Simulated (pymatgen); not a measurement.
# X-ray and neutron powder patterns of LiB₆Si

LiB₆Si in the orthorhombic space group Cmce, a = 6.101 Å, b = 10.975 Å and c = 8.414 Å (computed by DFT). Both patterns were computed from this one structure by kinematic theory, for X-rays of 0.3542 Å and neutrons of 1 Å (nuclear scattering alone). The axis Q = 4π sin θ/λ doesn’t depend on the wavelength, so lines of the same planes stand at the same place.

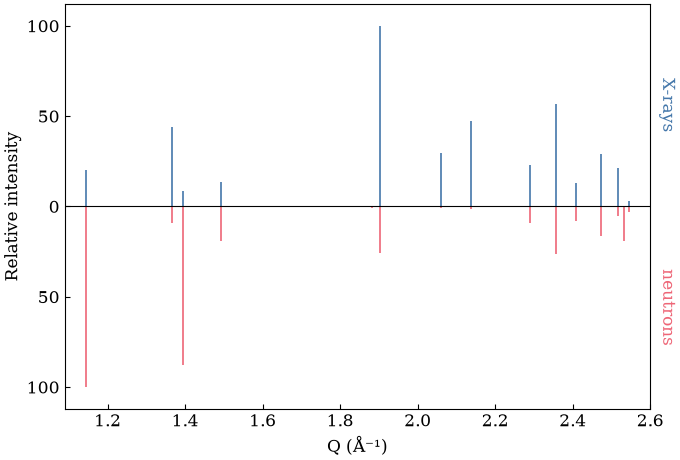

In the range that both cover, (112) (d = 3.303 Å) is the strongest line with X-rays and (020) (d = 5.488 Å) with neutrons. (020) goes from 20 % with X-rays to 100 % with neutrons. (112) goes from 100 % with X-rays to 26 % with neutrons. X-rays scatter from electrons, so Si with 14 of them outweighs Li with 3, and the atoms' scattering falls off towards high Q. Neutrons scatter from nuclei, without such a fall-off, and with scattering lengths that have nothing to do with the number of electrons: 4.1 fm for Si, 5.3 fm for B and −1.9 fm for Li. The negative sign of Li means a phase opposite to that of the other nuclei. The X-ray pattern was computed with B factors of 1.2 to 1.4 Å², the neutron pattern with B factors of 0.7 to 1.1 Å². Both patterns are scaled to their strongest line in the range shown; lines under about 0.5 % are missing. Whether LiB₆Si takes this structure at room conditions isn't tested here.

Measured cost of the runs behind these results (pymatgen, LiSiB6), all on 1 thread of Arm Neoverse V1, shared host:

| run | wall time |
| --- | --- |
| X-ray powder pattern | 1.4 s |
| neutron powder pattern | 1.4 s |
